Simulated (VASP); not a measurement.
# Band structure of MoS₂, by element

MoS₂, hexagonal, space group P6₃/mmc (No. 194); a = 3.169 Å and c = 12.324 Å. Calculated in VASP with the PBE functional and spin–orbit coupling (8 × 8 × 2 k-points). The size of the dots shows how much of each state lies on each element, as shares of the weight projected on atoms.

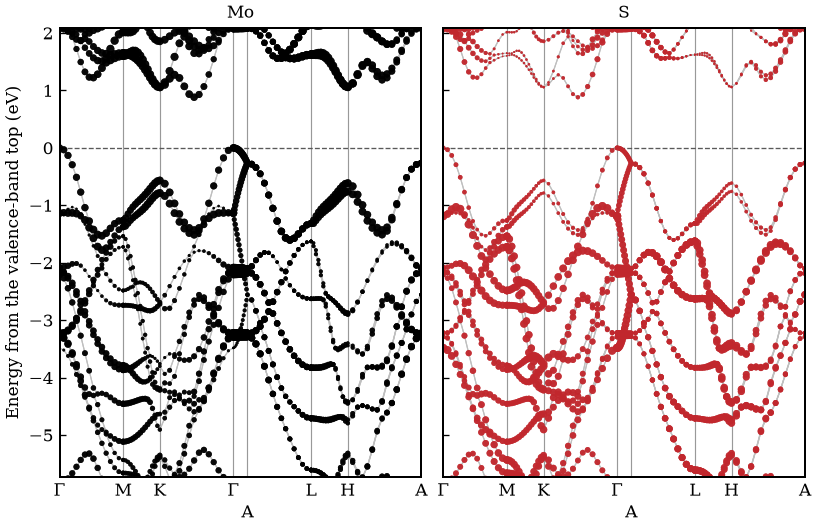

At the valence-band top, at Γ, 71 % of the weight lies on Mo and 29 % on S. At the conduction-band bottom, between K and Γ (about 47 % of the way from K), 75 % of the weight lies on Mo and 25 % on S. Along this path the valence-band top lies at Γ and the conduction-band bottom between K and Γ (about 47 % of the way from K). The gap between them is 0.88 eV and indirect; the smallest vertical gap is 1.62 eV, at K. Gaps from PBE tend to fall short of measured ones, often by a third or more.

Cost of the run (VASP, SCF and bands, PBE, spin-orbit, MoS2, 6 atoms, k-mesh 8×8×2, cutoff 400 eV): 7.1 min of wall time on 4 MPI ranks of AMD EPYC 7R43 (Zen 3), shared host.
